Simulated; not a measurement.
## Al (Aluminum, Fm-3m): thermal expansion from first principles

Aim: the lattice, expansion, heat capacity and bulk modulus of Aluminum as it warms.

Experimental results on record:
- volume expansion coefficient 69 1e-6/K and heat capacity C_P per formula unit 24.2 J/mol/K near room temperature (given in “High-Throughput Prediction of Finite-Temperature Properties using the Quasi-Harmonic Approximation”, 2016, arXiv:1603.06924)

Program: an electronic-structure code. Level of theory: DFT PBEsol, scalar-relativistic, plane waves, PAW. Results are calculated unless marked as measured.

## Step 1: Starting point

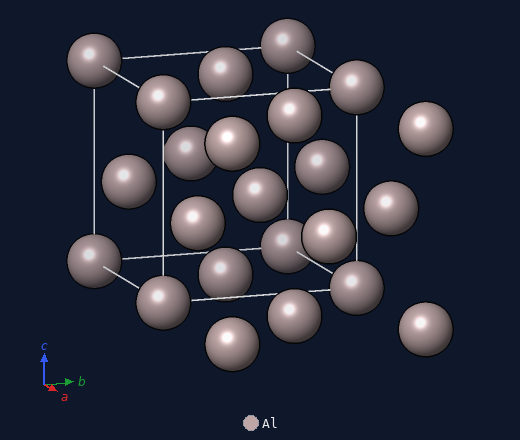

The starting structure, seen slightly off an axis (aluminium light grey). 2×1×1 cells are drawn. This picture shows the conventional cell, with its axes. Some periodic images of atoms are drawn too.

## Step 2: Probe on a coarse mesh

Before spending time, one coarse run tells the gap and the pressure of the starting cell.

File input.yaml:

```yaml
crystal:
  lattice:
    - [0.0, 2.024805, 2.024805]
    - [2.024805, 0.0, 2.024805]
    - [2.024805, 2.024805, 0.0]
  atoms:
    - { symbol: Al, position: [0.0, 0.0, 0.0] }
kpoints:
  mp_grid: { grid: [8, 8, 8] }
hamiltonian:
  xc: pbesol
scf:
  occupations: { method: gaussian, width: 0.1 }
output:
  forces: true
  stress: true
  eigenvalues: true
```

On the command line:

```
dft run input.yaml --threads 4 --pin off --max-ram 16384MiB --backend cpu --events-out ev --progress --plain --runs-dir out
```

Numbers of over 12 decimals in the logs are rounded to 6 here.

The program printed:

```text
Engine: dft, x86_64-unknown-linux-gnu
Pseudopotentials: kind: paw
Pseudopotential: Al, paw, valence charge 3, recommended cutoff 420 eV (normal), Al.paw
Functional definition: PBEsol
  exchange = pbesol_x
  correlation = pbesol_c
Crystal: 1 atoms, lattice volume = 16.603 Å³
Basis set: ecut = 420 eV, 331 PW (Γ), exchange–correlation on 40×40×40 points (8 copies of the dense FFT grid, shifted against one another)
Bands: 6, of which v1, the nominal top of the filled ones, is band 2 counted from 1 (1 counted from 0)
Symmetry: 48 space group operations
Space group: Fm-3m (ITA 225), of the structure as read, at distance tolerance 2.6e-5 Å
k-points: 29 of 512
Non-local potential: Al, projectors of the file, l = 0: 2, l = 1: 2, l = 2: 1
PAW form: soft (Blöchl's): semilocal exchange-correlation on the pseudo side does not see the compensation charge
PAW frozen core: Al, regenerated for the run's functional, and the local potential with it (the file was generated under x = pbe(κ = 0.804, μ = 0.219515), c = pbe(β = 0.066725))
PAW one-centre angular grid: Al, 110 points (default); XC on 64 Gauss nodes
Initial density: superposition of atomic densities (neutral atoms: chi_scale 0, normalization atom), corrected by the library's trained network
Initial wavefunctions: pseudopotential atomic-orbital guess
Functional: x = pbesol(κ = 0.804, μ = 0.123457), c = pbesol(β = 0.046)
SCF iter   1: F=—  HF=-524.540966 eV  |F-HF|=—  |Δ(HF+E_count)|=         —  Δρ=9.47e-4  dr2=1.14e-4  ethr=1.77e-3  ⟨swp⟩=4.7  Hψ=1502  notcnv=0
preconditioner: auto → none  [insulator: Δε(μ)=0.450 eV  Ē_g=13.141 eV  σ=0.100 eV  W_gap=0.86  n_scr=0 (ndim 8)  ℏωp=15.8 eV  f_vac=0.000  D(μ)=0.62/eV (n_scr^D=0)  ε∞_Penn≈2.4]
SCF iter   2: F=—  HF=-524.540974 eV  |F-HF|=—  |Δ(HF+E_count)|=   7.87e-6  Δρ=4.33e-4  dr2=2.13e-5  ethr=3.80e-6  ⟨swp⟩=1.5  Hψ=422  notcnv=0
SCF iter   3: F=—  HF=-524.540993 eV  |F-HF|=—  |Δ(HF+E_count)|=   1.86e-5  Δρ=2.57e-5  dr2=7.03e-8  ethr=7.10e-7  ⟨swp⟩=1.0  Hψ=160  notcnv=0
iter 4 did not close the SCF: its close was put off for the readings that it lacked (scf_convergence_deferred on its scf_iter line)
SCF iter   4: F=-524.540993 eV  HF=-524.540993 eV  |F-HF|=8.29e-11  |Δ(HF+E_count)|=   1.56e-8  Δρ=1.12e-6  dr2=1.54e-10  ethr=2.34e-9  ⟨swp⟩=1.3  Hψ=168  notcnv=0
iter 5 did not close the SCF: its close was put off for the readings that it lacked (scf_convergence_deferred on its scf_iter line)
SCF iter   5: F=-524.540993 eV  HF=-524.540993 eV  |F-HF|=5.68e-13  |Δ(HF+E_count)|=  5.74e-11  Δρ=6.95e-8  dr2=6.03e-13  ethr=5.13e-12  ⟨swp⟩=2.2  Hψ=204  notcnv=0
SCF iter   6: F=-524.540993 eV  HF=-524.540993 eV  |F-HF|=3.41e-13  |Δ(HF+E_count)|=  1.14e-13  Δρ=3.05e-8  dr2=1.69e-13  ethr=1.00e-12  ⟨swp⟩=2.1  Hψ=608  notcnv=0
SCF 1 converged in 6 iterations: F = -524.540993 eV  dr2 = 1.69e-13
  greatest PAW one-centre occupation: 0.448 electrons in one spin orbital (limit 2), on the Al atom at site 0 (counted from 0), in its partial waves of l = 0
SCF converged after 6 iterations
Free energy (F): -524.540993 eV
Harris-Foulkes:  -524.540993 eV  (|F-HF|=3.41e-13)
Internal energy: -524.537865 eV  (E = F + TS)
E sigma→0 (E₀):  -524.539429 eV
Entropy (-TS):   -0.003128 eV (-3.128 meV/atom)
Fermi energy:    7.877429 eV
--- Per-component energies (eV) ---
  E_band       = 10.264627
  E_kinetic    = 22.752203
  E_local      = 9.654611  (includes V_loc(G=0)·N_el)
  E_nonlocal   = 10.340967
  E_hartree    = 0.106846
  E_xc         = -39.352526
  E_vxc        = -29.095000  (∫ρ·V_xc dr)
  E_paw        = -454.696049  (= ΣΔE_a)
  E_vpaw       = -3.601842  (= ΣTr[D̂ρ^β])
  E_aug_tail   = -0.000003  (compensation charges beyond the density's cutoff)
  E_ewald      = -73.363052
  E_core_change = 0.019139  (= ΣΔE_core)
  E_smearing   = -0.003128  (= −TS)
  E_closure    = 0.000000  (closes the sum)
  Σ components = -524.540993   (vs F -524.540993, Δ=0.00e0)
--- Forces (eV/Å), atoms counted from 1 ---
  atom   1  Al     0.00000000     0.00000000     0.00000000
  max |Σ_I F_I| component: 1.64e-32 eV/Å
--- Stress (GPa, compression-positive) ---
       -1.926065      -0.000000       0.000000
       -0.000000      -1.926065       0.000000
       -0.000000       0.000000      -1.926065
  P = ⅓ Tr σ = -1.9261 GPa (-19.261 kbar)
--- Band table (eV; the first three rows and the last of 29) ---
  k-point 0: bands = ["-3.2580", "20.3021", "20.3021", "20.3021", "21.8156", "21.8156"]
  k-point 1: bands = ["-2.8358", "16.0738", "19.3850", "19.3850", "22.4472", "23.3145"]
  k-point 2: bands = ["-1.5769", "11.2368", "18.6328", "18.6328", "22.0931", "22.4215"]
  k-point 28: bands = ["6.9877", "6.9877", "7.9847", "8.8918", "23.5034", "23.5034"]
```

It took 1.4 s on 4 threads of Intel Xeon Platinum 8375C at 2.90GHz (Ice Lake), shared host; peak memory 0.3 GiB.

This step gave:

| Quantity | Value |
| --- | --- |
| pressure | -1.926 GPa |
| volume per atom | 16.60 Å³ |
| gap on the k-mesh | 0 eV |

The start is under -1.9 GPa at this level and looks like a metal on this mesh.

## Step 3: Relaxation

The vibrations must be taken about the equilibrium of this functional, not about the starting cell, so the structure is relaxed.

input.yaml, the sections that differ from step 2:

```yaml
kpoints:
  mp_grid: { grid: [18, 18, 18] }
output:
  forces: true
  stress: true
  eigenvalues: true
  write_density: true
  write_potential: true
  elf: true
  volumetric_format: npy
relax:
  adjacent_minimum: "off"
  f_tol: 0.005
  max_steps: 80
  cell: { stress_tol: 0.05 }
# crystal, hamiltonian, scf: as in step 2
```

The program printed:

```text
[...]
Crystal: 1 atoms, lattice volume = 16.603 Å³
Basis set: ecut = 420 eV, 331 PW (Γ), exchange–correlation on 40×40×40 points (8 copies of the dense FFT grid, shifted against one another)
Bands: 6, of which v1, the nominal top of the filled ones, is band 2 counted from 1 (1 counted from 0)
Symmetry: 48 space group operations
[...]
k-points: 195 of 5832
[...]
SCF iter   1: F=—  HF=-524.544156 eV  |F-HF|=—  |Δ(HF+E_count)|=         —  Δρ=6.48e-4  dr2=2.64e-5  ethr=1.77e-3  ⟨swp⟩=4.7  Hψ=10047  notcnv=0
[...]
SCF iter   6: F=-524.544188 eV  HF=-524.544188 eV  |F-HF|=1.25e-12  |Δ(HF+E_count)|=  1.13e-11  Δρ=1.44e-7  dr2=3.65e-12  ethr=1.00e-12  ⟨swp⟩=3.9  Hψ=4599  notcnv=0
SCF 1 converged in 6 iterations: F = -524.544188 eV  dr2 = 3.65e-12
[...]
relax step   1: F+E_penalty+E_count = -524.54418785 eV  Δ(F+E_penalty+E_count) = +0.000e0 eV  max|allowed force component| = 0.000e0 eV/Å  Δτ_max = 0.0000 Å  P = -1.956 GPa  Ω = 16.603 Å³  (6 SCF iters, accepted)
Crystal: 1 atoms, lattice volume = 16.126 Å³
[...]
iter 1 solved again at ethr=3.12e-6 eV; its pass at ethr=3.10e-3 eV (dr2=9.36e-5 eV) is discarded
[...]
SCF iter   3: F=-524.546928 eV  HF=-524.546928 eV  |F-HF|=1.77e-9  |Δ(HF+E_count)|=   1.49e-5  Δρ=5.31e-6  dr2=2.82e-9  ethr=3.33e-9  ⟨swp⟩=6.5  Hψ=6872  notcnv=0
SCF 2 converged in 3 iterations: F = -524.546928 eV  dr2 = 2.82e-9
relax step   2: F+E_penalty+E_count = -524.54692766 eV  Δ(F+E_penalty+E_count) = -2.740e-3 eV  max|allowed force component| = 0.000e0 eV/Å  Δτ_max = 0.0000 Å  P = +0.300 GPa  Ω = 16.126 Å³  energy of the carried Pulay correction = +1.910e-4 eV  (3 SCF iters, dr2 threshold 1.00e-7 eV, accepted)
Crystal: 1 atoms, lattice volume = 16.188 Å³
[...]
SCF iter   3: F=-524.546958 eV  HF=-524.546958 eV  |F-HF|=3.17e-11  |Δ(HF+E_count)|=   5.37e-7  Δρ=6.63e-7  dr2=3.55e-11  ethr=3.33e-9  ⟨swp⟩=5.0  Hψ=4196  notcnv=0
SCF 3 converged in 3 iterations: F = -524.546958 eV  dr2 = 3.55e-11
relax step   3: F+E_penalty+E_count = -524.54695782 eV  Δ(F+E_penalty+E_count) = -3.016e-5 eV  max|allowed force component| = 0.000e0 eV/Å  Δτ_max = 0.0000 Å  P = -0.012 GPa  Ω = 16.188 Å³  energy of the carried Pulay correction = +1.659e-4 eV  (3 SCF iters, dr2 threshold 1.00e-7 eV, accepted)
[...]
SCF iter   3: F=-524.546810 eV  HF=-524.546810 eV  |F-HF|=2.16e-12  |Δ(HF+E_count)|=   3.75e-9  Δρ=2.51e-7  dr2=7.06e-12  ethr=1.00e-12  ⟨swp⟩=3.5  Hψ=4665  notcnv=0
SCF 4 converged in 3 iterations: F = -524.546810 eV  dr2 = 7.06e-12
relax step   4: F+E_penalty+E_count = -524.54681039 eV  Δ(F+E_penalty+E_count) = +1.474e-4 eV  max|allowed force component| = 0.000e0 eV/Å  Δτ_max = 0.0000 Å  P = -0.029 GPa  Ω = 16.188 Å³  stress off target by 2.86e-2 GPa  SCF on the basis re-selected at this cell (its energy is not comparable with the rows above)  (3 SCF iters)
basis re-selected at this cell: Δ(F+E_penalty+E_count) = +1.474e-4 eV, ΔP = -0.016 GPa vs the last step (what re-selecting the basis moved, of the pressure what is left beyond the Pulay correction that the steps carried, after the strain that the cell walked since its last selection, with what the two solves' SCF thresholds leave and, on support functions, any second-order correction that the steps lacked; it is no measure of the basis error at this ecutwfc). This SCF's stress stands 2.86e-2 GPa from its target on what of the cell is left free (relax.cell.stress_tol is 5.00e-2 GPa) and its largest allowed force component is 0.00e0 eV/Å (relax.f_tol is 5.00e-3 eV/Å): [rest of the remark cut]
SCF converged after 3 iterations
Free energy (F): -524.546810 eV
[...]
Internal energy: -524.543824 eV  (E = F + TS)
E sigma→0 (E₀):  -524.545317 eV
Entropy (-TS):   -0.002986 eV (-2.986 meV/atom)
Fermi energy:    8.073911 eV
[...]
--- Stress (GPa, compression-positive) ---
       -0.028588       0.000000       0.000000
        0.000000      -0.028588       0.000000
        0.000000       0.000000      -0.028588
  P = ⅓ Tr σ = -0.0286 GPa (-0.286 kbar)
--- Band table (eV; the first three rows and the last of 195) ---
[...]
--- Relaxed structure (3 steps of the walk, 3 accepted, 1 SCFs on fresh bases) ---
  F+E_penalty+E_count = -524.54681039 eV   max|allowed force component| = 0.000e0 eV/Å   (the final SCF, on the basis selected at the relaxed cell)
  cell:  # Å, volume = 16.1878 Å³
    - [0, 2.007794, 2.007794]
    - [2.007794, 0, 2.007794]
    - [2.007794, 2.007794, 0]
  atoms:
    - { symbol: Al, position: [0.0, 0.0, 0.0] }
```

The job ended after 1.5 s (4 threads; peak memory 0.37 GiB).

Relaxation path:

```csv
step,energy less that of the first step (eV),largest force component (eV/Å),pressure (GPa),volume (Å³)
1,0.0000,0.0000,-1.96,16.60
2,-0.0027,0.0000,0.30,16.13
3,-0.0028,0.0000,-0.01,16.19
4*,-0.0026,0.0000,-0.03,16.19
```

Relaxation steps marked * repeat the geometry before them on a plane-wave basis chosen anew for their cell, so energy and pressure can jump there.

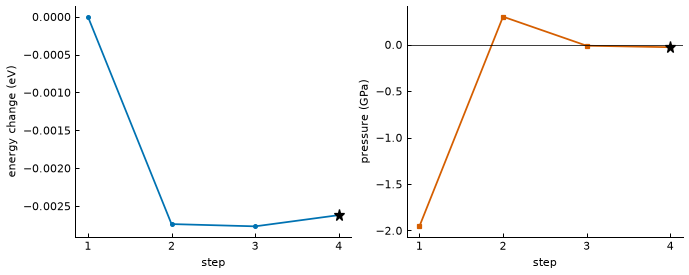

Energy and pressure along the relaxation. Stars mark steps on a basis chosen anew.

```csv
"conventional cell, symmetrised",before,after,change
a (Å),4.050,4.016,-0.8 %
b (Å),4.050,4.016,-0.8 %
c (Å),4.050,4.016,-0.8 %
volume (Å³/atom),16.60,16.19,-2.5 %
```

The relaxed structure:

```cif
data_structure
_symmetry_space_group_name_H-M 'P 1'
_symmetry_Int_Tables_number 1
_cell_length_a 2.8394
_cell_length_b 2.8394
_cell_length_c 2.8394
_cell_angle_alpha 60.000
_cell_angle_beta 60.000
_cell_angle_gamma 60.000
_cell_volume 16.19
loop_
_atom_site_label
_atom_site_type_symbol
_atom_site_fract_x
_atom_site_fract_y
_atom_site_fract_z
_atom_site_occupancy
Al1 Al 0.00000 0.00000 0.00000 1
```

Numbers from this step:

```
pressure        : -0.02859 GPa
volume per atom : 16.19 Å³
```

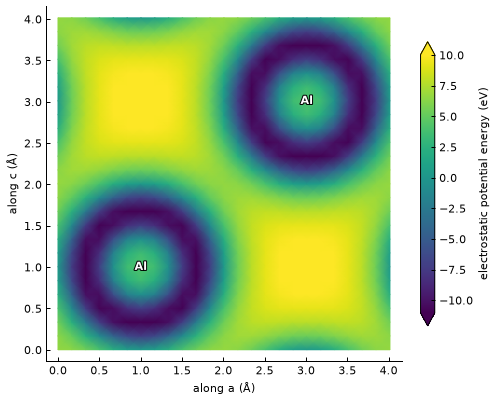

Electrostatic potential energy in the ac plane of the conventional cell at fractional y = 0.000, with atoms of Al within 0.2 Å of it. With pseudopotentials it is smooth inside the atoms' cores, unlike the true potential. The map starts off the cell's origin, so that atoms lie inside it.

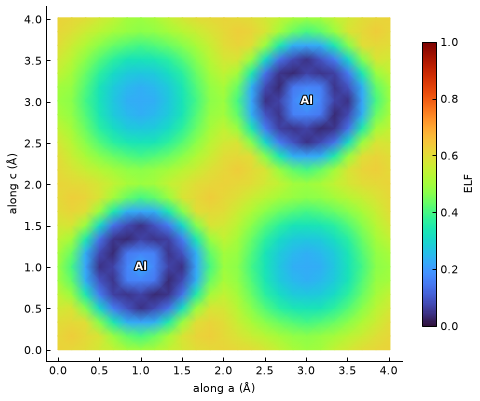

ELF in the ac plane of the conventional cell at fractional y = 0.000, with atoms of Al within 0.2 Å of it. It is the smooth field of the valence electrons, not physical close to the nuclei. The map starts off the cell's origin, so that atoms lie inside it.

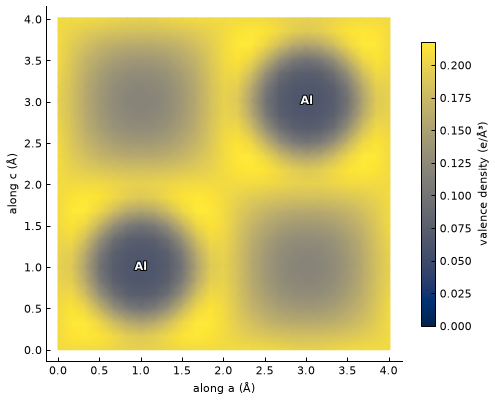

Valence density in the ac plane of the conventional cell at fractional y = 0.000, with atoms of Al within 0.2 Å of it. It is the smooth field of the valence electrons, not physical close to the nuclei. The map starts off the cell's origin, so that atoms lie inside it.

The relaxation ends with a pressure of -0.03 GPa.

## Step 4: Relaxing to small residual forces and stress

The relaxation is repeated with tighter thresholds on force and stress, since phonons are sensitive to what is left; a change of mesh or smearing in the input moves the cell too.

File input.yaml:

```yaml
crystal:
  lattice:
    - [0.0, 2.0077938078, 2.0077938078]
    - [2.0077938078, 0.0, 2.0077938078]
    - [2.0077938078, 2.0077938078, 0.0]
  atoms:
    - { symbol: Al, position: [0.0, 0.0, 0.0] }
kpoints:
  mp_grid: { grid: [20, 20, 20] }
hamiltonian:
  xc: pbesol
scf:
  occupations: { method: methfessel_paxton, width: 0.2 }
output:
  forces: true
  stress: true
  eigenvalues: true
relax:
  adjacent_minimum: "off"
  f_tol: 0.001
  max_steps: 60
  cell: { stress_tol: 0.01 }
```

The program printed:

```text
[...]
Crystal: 1 atoms, lattice volume = 16.188 Å³
Basis set: ecut = 420 eV, 331 PW (Γ), exchange–correlation on 40×40×40 points (8 copies of the dense FFT grid, shifted against one another)
Bands: 6, of which v1, the nominal top of the filled ones, is band 2 counted from 1 (1 counted from 0)
Symmetry: 48 space group operations
[...]
k-points: 256 of 8000
[...]
0.000000       0.007680       0.000000
        0.000000       0.000000       0.007680
  P = ⅓ Tr σ = 0.0077 GPa (0.077 kbar)
--- Band table (eV; the first three rows and the last of 256) ---
[...]
--- Relaxed structure (2 steps of the walk, 2 accepted, 1 SCFs on fresh bases) ---
[...]
cell:  # Å, volume = 16.1662 Å³
    - [0, 2.006900, 2.006900]
    - [2.006900, 0, 2.006900]
    - [2.006900, 2.006900, 0]
  atoms:
    - { symbol: Al, position: [0.0, 0.0, 0.0] }
[key lines of the parts left out:]
SCF converged after 4 iterations
Free energy (F): -524.547776 eV
Fermi energy:    8.144352 eV
```

Run time: 1.4 s. Hardware: 4 threads; peak memory 0.38 GiB.

Little changed from the start: no atom moved by 0.005 Å and no cell edge by 0.1 %.

This step gave:

```
pressure        : 0.007680 GPa
volume per atom : 16.17 Å³
```

The residual pressure is 0.0077 GPa, small enough for phonons.

(Part 1 of 4 ends here.)

[Logs are printed without paths, hosts, clocks, repeated set-up lines and the standing remarks that a program may print on its own settings, such as how far it seeks lower states.]

[Hosts, paths, dates, database ids (printed as entryN), source tags and the programs' standing remarks are cut or masked in the printed files.]

[A step with changed settings may run another functional than the one named; its input shows which.]
